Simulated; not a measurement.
# Valence photoemission of MoSi₂: which shell makes which peak

MoSi₂ (space group I4/mmm, No. 139); a = 3.200 Å and c = 7.861 Å. A PBEsol calculation by the program (a plane-wave cutoff of 420 eV and 16 × 16 × 16 k-points); the density of states was taken on 28 × 28 × 28 k-points. Each shell's density of states is weighted with its atomic cross section and its angular factor (linearly polarised light, analyser at 0°) and broadened (Gaussian of 0.1 eV, Lorentzian of 0.1 eV).

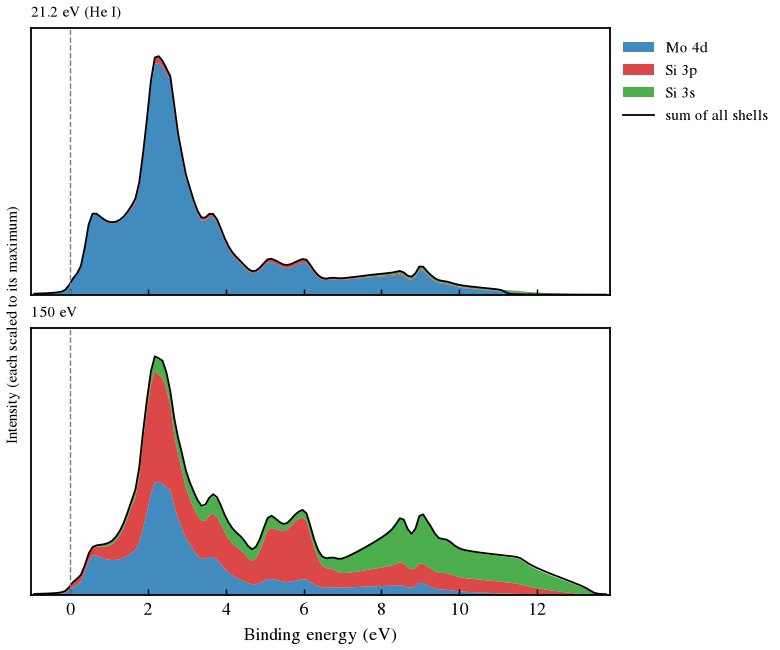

At 21.2 eV the plotted intensity is almost purely Mo 4d (95 %). At 150 eV the plotted intensity is a mix of Si 3p (42 %), Mo 4d (31 %) and Si 3s (26 %). The share of Si 3p grows the most on going to the higher photon energy. Between 21.2 and 150 eV the cross section per electron falls by a factor of 110 for Mo 4d and of 4.3 for Si 3p. Another strong line lies outside the plot: Mo 4p at 34.8 eV (with 150 eV photons).

The levels are Kohn–Sham ones, so measured peaks can lie elsewhere, and satellites and background are missing.

Measured cost: 25 s on 2 threads of Arm Neoverse V2, shared host (SCF, bands and DOS, PBEsol, Si2Mo, 3 atoms, k-mesh 16×16×16, cutoff 420 eV, dense mesh 28×28×28).
